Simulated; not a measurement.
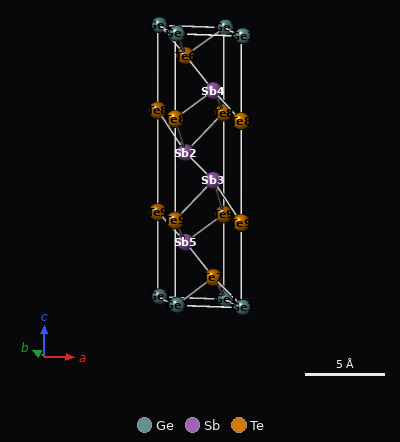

**Figure 1.** The structure (ball-and-stick view of the cell of the calculation, seen slightly off an axis; atoms are numbered from 1 in the order of the input). Near neighbours in the crystal (not all of them lie inside the picture): Ge has 6 Te at 2.93 to 3.13 Å; Sb has 3 Sb at 2.94 Å and 3 Te at 3.52 Å; Sb has 6 Te at 3.03 to 3.21 Å; Te has 3 Ge at 2.93 to 3.13 Å and 3 Sb at 3.21 Å; Te has 6 Sb at 3.03 to 3.52 Å.

# Single-point calculation of GeSb4Te4

System: GeSb4Te4 (P1, 9 atoms in the cell).
Method: DFT PBE, scalar-relativistic, plane waves, PAW, no spin polarisation.

The structure derives from a Materials Project entry. Figures and captions count atoms from 1; the log counts them from 0 in places.

Input
```yaml
crystal:
  lattice:
    - [4.3342494749, 0.0, 0.0]
    - [-2.1671247374, 3.7535701516, 0.0]
    - [0.0, 0.0, 17.367316]
  atoms:
    - { symbol: Ge, position: [0.0243408579, -0.0139364263, 0.0021145628] }
    - { symbol: Sb, position: [0.33333333, 0.66666667, 0.54452] }
    - { symbol: Sb, position: [0.66666667, 0.33333333, 0.45548] }
    - { symbol: Sb, position: [0.66666667, 0.33333333, 0.78579] }
    - { symbol: Sb, position: [0.33333333, 0.66666667, 0.21421] }
    - { symbol: Te, position: [0.33333333, 0.66666667, 0.9018] }
    - { symbol: Te, position: [0.66666667, 0.33333333, 0.0982] }
    - { symbol: Te, position: [0.0, 0.0, 0.687221] }
    - { symbol: Te, position: [0.0, 0.0, 0.312779] }
basis:
  ecutwfc: 500
  fft_grid_basis: typed
kpoints:
  mp_grid: { grid: [9, 9, 2] }
hamiltonian:
  xc: pbe
  pseudopotentials: { kind: paw }
scf:
  occupations: { method: gaussian, width: 0.05 }
output:
  forces: true
  stress: true
  eigenvalues: true
  bader: true
  write_density: true
  volumetric_format: npy
```

Run as:
```bash
dft run input.yaml --threads 2 --pin off --max-ram 4096MiB --backend cpu --events-out ev --progress --plain --runs-dir out
```

Log
```
Engine: dft, x86_64-unknown-linux-gnu
Pseudopotentials: kind: paw
Pseudopotential: Ge, paw, valence charge 14, recommended cutoff 420 eV (normal), Ge.paw
Pseudopotential: Sb, paw, valence charge 15, recommended cutoff 420 eV (normal), Sb.paw
Pseudopotential: Te, paw, valence charge 16, recommended cutoff 420 eV (normal), Te.paw
Functional definition: PBE
  parameter kappa = 0.804
  parameter beta = 0.06672455060314922
  exchange = pbe_x(kappa = kappa, mu = beta*pi^2/3)
  correlation = pbe_c(beta = beta)
Crystal: 9 atoms, lattice volume = 282.547 Å³
Basis set: ecut = 500 eV, 7149 PW (Γ), exchange–correlation on 64×64×256 points (8 copies of the dense FFT grid, shifted against one another)
Bands: 83, of which v1, the nominal top of the filled ones, is band 69 counted from 1 (68 counted from 0)
Symmetry: 1 space group operations
Space group: P1 (ITA 1), of the structure as read, at distance tolerance 6.6e-5 Å
k-points: 82 of 162 (time reversal used)
Non-local potential: Ge, projectors of the file, l = 0: 2, l = 1: 2, l = 2: 3, l = 3: 1
Non-local potential: Sb, projectors of the file, l = 0: 2, l = 1: 2, l = 2: 2, l = 3: 2
Non-local potential: Te, projectors of the file, l = 0: 2, l = 1: 2, l = 2: 2, l = 3: 2
PAW form: soft (Blöchl's): semilocal exchange-correlation on the pseudo side does not see the compensation charge
PAW one-centre angular grid: Ge, 590 points (default); XC on 64 Gauss nodes
PAW one-centre angular grid: Sb, 590 points (default); XC on 64 Gauss nodes
PAW one-centre angular grid: Te, 590 points (default); XC on 64 Gauss nodes
Initial density: superposition of atomic densities (neutral atoms: chi_scale 0, normalization atom), corrected by the library's trained network
Initial wavefunctions: pseudopotential atomic-orbital guess
Functional: x = pbe(κ = 0.804, μ = 0.2195149727645171), c = pbe(β = 0.06672455060314922)
SCF iter   1: F=—  HF=-58153.515256 eV  |F-HF|=—  |Δ(HF+E_count)|=         —  Δρ=1.33e-3  dr2=1.75e-2  ethr=1.77e-3  ⟨swp⟩=6.4  Hψ=25970  notcnv=0  defer=45
preconditioner: auto → Resta (q_TF=auto, 2.421 Å⁻¹)  ε∞=4.6  [insulator: Δε(μ)=0.113 eV  Ē_g=8.071 eV  σ=0.050 eV  W_gap=0.88  n_scr=66 (ndim 8)  ℏωp=15.3 eV  f_vac=0.010  D(μ)=0.14/eV (n_scr^D=0)  ε∞_Penn≈4.6]
SCF iter   2: F=—  HF=-58153.509413 eV  |F-HF|=—  |Δ(HF+E_count)|=   5.84e-3  Δρ=7.68e-4  dr2=1.17e-2  ethr=1.27e-5  ⟨swp⟩=2.0  Hψ=11984  notcnv=0  defer=282
SCF iter   3: F=—  HF=-58153.509281 eV  |F-HF|=—  |Δ(HF+E_count)|=   1.32e-4  Δρ=5.41e-4  dr2=4.18e-3  ethr=8.49e-6  ⟨swp⟩=1.8  Hψ=6566  notcnv=0  defer=102
automatic band count: iteration 3 solves 80 bands in place of 83: the levels show a gap, and the empty bands left out lie too high to hold charge; the band table lists the bands solved (type scf.n_extra_bands for more)
SCF iter   4: F=—  HF=-58153.509328 eV  |F-HF|=—  |Δ(HF+E_count)|=   4.71e-5  Δρ=2.91e-4  dr2=4.60e-4  ethr=3.03e-6  ⟨swp⟩=1.4  Hψ=6257  notcnv=0  defer=102
SCF iter   5: F=—  HF=-58153.509441 eV  |F-HF|=—  |Δ(HF+E_count)|=   1.13e-4  Δρ=1.16e-4  dr2=1.48e-4  ethr=3.34e-7  ⟨swp⟩=2.0  Hψ=7414  notcnv=0  defer=102
SCF iter   6: F=—  HF=-58153.509450 eV  |F-HF|=—  |Δ(HF+E_count)|=   8.83e-6  Δρ=5.94e-5  dr2=3.16e-5  ethr=1.07e-7  ⟨swp⟩=2.0  Hψ=6654  notcnv=0  defer=102
SCF iter   7: F=—  HF=-58153.509536 eV  |F-HF|=—  |Δ(HF+E_count)|=   8.58e-5  Δρ=1.83e-5  dr2=2.01e-6  ethr=2.29e-8  ⟨swp⟩=3.0  Hψ=11912  notcnv=0  defer=102
SCF iter   8: F=—  HF=-58153.509536 eV  |F-HF|=—  |Δ(HF+E_count)|=   8.09e-7  Δρ=9.63e-6  dr2=4.04e-7  ethr=1.46e-9  ⟨swp⟩=2.0  Hψ=8569  notcnv=0  defer=102
SCF iter   9: F=-58153.509537 eV  HF=-58153.509537 eV  |F-HF|=9.11e-9  |Δ(HF+E_count)|=   2.19e-7  Δρ=3.34e-6  dr2=4.13e-8  ethr=7.25e-11  ⟨swp⟩=10.6  Hψ=28688  notcnv=0
SCF 1 converged in 9 iterations: F = -58153.509537 eV  dr2 = 4.13e-8
  greatest PAW one-centre occupation: 0.998 electrons in one spin orbital (limit 2), on the Ge atom at site 0 (counted from 0), in its partial waves of l = 2
SCF converged after 9 iterations
Free energy (F): -58153.509537 eV
Harris-Foulkes:  -58153.509537 eV  (|F-HF|=9.11e-9)
Internal energy: -58153.509316 eV  (E = F + TS)
E sigma→0 (E₀):  -58153.509426 eV
Entropy (-TS):   -0.000221 eV (-0.025 meV/atom)
Fermi energy:    9.328888 eV
--- Per-component energies (eV) ---
  E_band       = -1902.040526
  E_kinetic    = 1653.510062
  E_local      = -14117.772328  (includes V_loc(G=0)·N_el)
  E_nonlocal   = 618.538571
  E_hartree    = 7300.247477
  E_xc         = -1124.343876
  E_vxc        = -862.749392  (∫ρ·V_xc dr)
  E_paw        = -38961.491064  (= ΣΔE_a)
  E_vpaw       = -3794.049092  (= ΣTr[D̂ρ^β])
  E_aug_tail   = -0.000140  (compensation charges beyond the density's cutoff)
  E_ewald      = -13522.198017
  E_smearing   = -0.000221  (= −TS)
  E_closure    = 0.000000  (closes the sum)
  Σ components = -58153.509537   (vs F -58153.509537, Δ=0.00e0)
--- Forces (eV/Å), atoms counted from 1 ---
  atom   1  Ge    -0.16767446     0.06212286    -0.14055824
  atom   2  Sb    -0.01166231     0.00442324     0.01431584
  atom   3  Sb    -0.01373127     0.00535101    -0.01217809
  atom   4  Sb     0.11280245    -0.04392495     0.08935767
  atom   5  Sb     0.10983816    -0.04176949     0.00410032
  atom   6  Te     0.03907543    -0.02474994     0.04581055
  atom   7  Te     0.04722598    -0.00603733     0.02706390
  atom   8  Te    -0.06025846     0.02379718     0.06836600
  atom   9  Te    -0.05561270     0.02078632    -0.09628370
  max |Σ_I F_I| component: 5.73e-6 eV/Å
--- Stress (GPa, compression-positive) ---
        0.219442       0.004291       0.012221
        0.004291       0.189290       0.013565
        0.012221       0.013565       0.205825
  P = ⅓ Tr σ = 0.2049 GPa (2.049 kbar)
--- Band table (eV; the first three rows and the last of 82) ---
  k-point 0: bands = ["-28.0326", "-28.0316", "-28.0246", "-28.0231", "-28.0225", "-27.9840", "-27.9810", "-27.9793", "-27.9735", "-27.9721", "-27.7760", "-27.7740", "-27.7570", "-27.7504", "-27.7475", "-27.6920", "-27.6888", "-27.6768", "-27.6621", "-27.6601", "-20.5415", "-20.5412", "-20.5383", "-20.5360", "-20.5359", "-20.5078", "-20.5075", "-20.5052", "-20.5028", "-20.5026", "-19.9560", "-19.9559", "-19.8911", "-19.8910", "-19.8721", "-19.8047", "-19.8046", "-19.8020", "-19.7473", "-19.7472", "-15.8127", "-15.8118", "-15.8076", "-15.8070", "-15.8064", "-3.8850", "-3.6665", "-3.1047", "-2.2846", "-2.1494", "0.4144", "0.8101", "2.7323", "2.8452", "6.7407", "6.9667", "6.9935", "7.0576", "7.0707", "7.1047", "7.4036", "7.5160", "7.7140", "7.7978", "8.0101", "8.0756", "8.1106", "8.1190", "9.2882", "9.3892", "9.3982", "9.6899", "10.0706", "10.0810", "10.4820", "10.5419", "10.8242", "10.8322", "11.4255", "11.5920"]
  k-point 1: bands = ["-28.0326", "-28.0316", "-28.0246", "-28.0231", "-28.0225", "-27.9840", "-27.9810", "-27.9793", "-27.9735", "-27.9721", "-27.7760", "-27.7740", "-27.7570", "-27.7504", "-27.7475", "-27.6920", "-27.6888", "-27.6768", "-27.6621", "-27.6601", "-20.5415", "-20.5412", "-20.5383", "-20.5360", "-20.5359", "-20.5078", "-20.5075", "-20.5052", "-20.5028", "-20.5026", "-19.9560", "-19.9559", "-19.8911", "-19.8910", "-19.8721", "-19.8047", "-19.8046", "-19.8020", "-19.7473", "-19.7472", "-15.8127", "-15.8118", "-15.8076", "-15.8070", "-15.8064", "-3.8600", "-3.7201", "-2.9884", "-2.5611", "-1.9273", "0.1620", "1.1956", "2.2268", "3.2108", "6.4987", "6.9913", "7.0547", "7.0636", "7.1045", "7.3697", "7.3988", "7.5003", "7.6532", "7.7855", "7.8284", "8.0684", "8.0733", "8.2570", "9.1963", "9.5189", "9.5402", "9.8294", "9.8552", "9.8768", "10.2281", "10.6726", "11.1018", "11.1027", "11.3840", "11.4273"]
  k-point 2: bands = ["-28.0326", "-28.0315", "-28.0246", "-28.0230", "-28.0225", "-27.9840", "-27.9809", "-27.9793", "-27.9735", "-27.9720", "-27.7760", "-27.7739", "-27.7570", "-27.7503", "-27.7474", "-27.6920", "-27.6887", "-27.6769", "-27.6621", "-27.6600", "-20.5415", "-20.5408", "-20.5381", "-20.5363", "-20.5360", "-20.5077", "-20.5072", "-20.5050", "-20.5031", "-20.5027", "-19.9555", "-19.9509", "-19.8904", "-19.8881", "-19.8707", "-19.8069", "-19.8058", "-19.8029", "-19.7527", "-19.7476", "-15.8129", "-15.8117", "-15.8076", "-15.8070", "-15.8064", "-3.7789", "-3.5646", "-3.0113", "-2.2222", "-2.0450", "0.4292", "0.7927", "2.5628", "2.6332", "6.0935", "6.2895", "6.4139", "6.6691", "6.7168", "6.7947", "6.9908", "7.4055", "7.5245", "7.7111", "8.0007", "8.0784", "8.1367", "8.5010", "9.0981", "9.6780", "9.7831", "9.8283", "10.0393", "10.1988", "10.6712", "10.9777", "11.3245", "11.3538", "11.5909", "11.6584"]
  k-point 81: bands = ["-28.0327", "-28.0309", "-28.0237", "-28.0233", "-28.0223", "-27.9838", "-27.9810", "-27.9785", "-27.9735", "-27.9715", "-27.7763", "-27.7733", "-27.7570", "-27.7499", "-27.7469", "-27.6921", "-27.6884", "-27.6769", "-27.6616", "-27.6594", "-20.5419", "-20.5390", "-20.5373", "-20.5370", "-20.5358", "-20.5082", "-20.5050", "-20.5046", "-20.5033", "-20.5029", "-19.9520", "-19.9009", "-19.8866", "-19.8650", "-19.8462", "-19.8363", "-19.8244", "-19.8115", "-19.7937", "-19.7505", "-15.8139", "-15.8114", "-15.8077", "-15.8069", "-15.8053", "-2.6345", "-2.5461", "-2.1593", "-1.8559", "-0.9581", "-0.0972", "0.0021", "1.0716", "1.2003", "3.9790", "4.2506", "4.9996", "5.3495", "5.4852", "5.5929", "5.8602", "6.0518", "6.1955", "6.8278", "7.0203", "7.5977", "7.7726", "8.2915", "8.3424", "9.8736", "9.9827", "10.3080", "10.5481", "10.9298", "11.5247", "11.8691", "12.1370", "12.4733", "12.7778", "12.9051"]
--- Bader charges: 9 sites ---
  site symbol  charge [e]  shift [e]
     0     Ge      0.4111     0.0000
     1     Sb      0.0455     0.0000
     2     Sb      0.0351     0.0000
     3     Sb      0.5201     0.0000
     4     Sb      0.5104     0.0000
     5     Te     -0.4389     0.0000
     6     Te     -0.4330     0.0000
     7     Te     -0.3292     0.0000
     8     Te     -0.3210     0.0000
  estimated error of the sums over rays = 2.5e-4 e
```

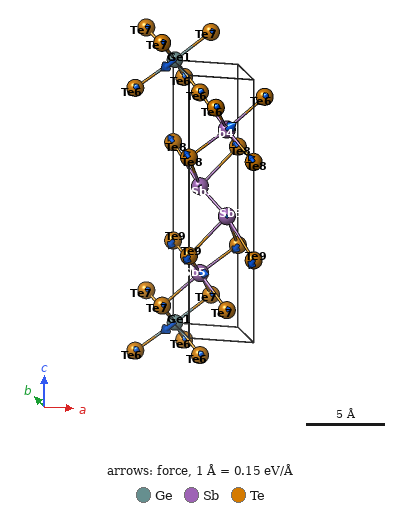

**Figure 2.** Forces on the atoms as blue arrows (ball-and-stick view of the cell of the calculation, seen slightly off an axis; bonded neighbours outside the cell are drawn too; atoms are numbered from 1 in the order of the input). The largest act on Ge1 (0.23 eV/Å); Sb4 (0.15 eV/Å); Sb5 (0.12 eV/Å); Te9 (0.11 eV/Å), among others. The geometry is not a stationary point of this energy.

Summary

| quantity | value |
| --- | --- |
| outcome | converged |
| space group (tolerance 0.01 Å) | P1 (1) |
| electrons treated | 138 |
| free energy | −58153.5095 eV |
| Fermi energy | 9.329 eV |
| gap on the k-point mesh | 0.10 eV |
| pressure | 0.20 GPa |
| largest force (length of the vector) | 0.227 eV/Å |
| hardware | 2 threads of AMD EPYC (Zen 5), 64 GiB of memory available, shared host |
| wall time | 49 s (CPU time 98 s) |
| peak memory | 1.9 GiB |
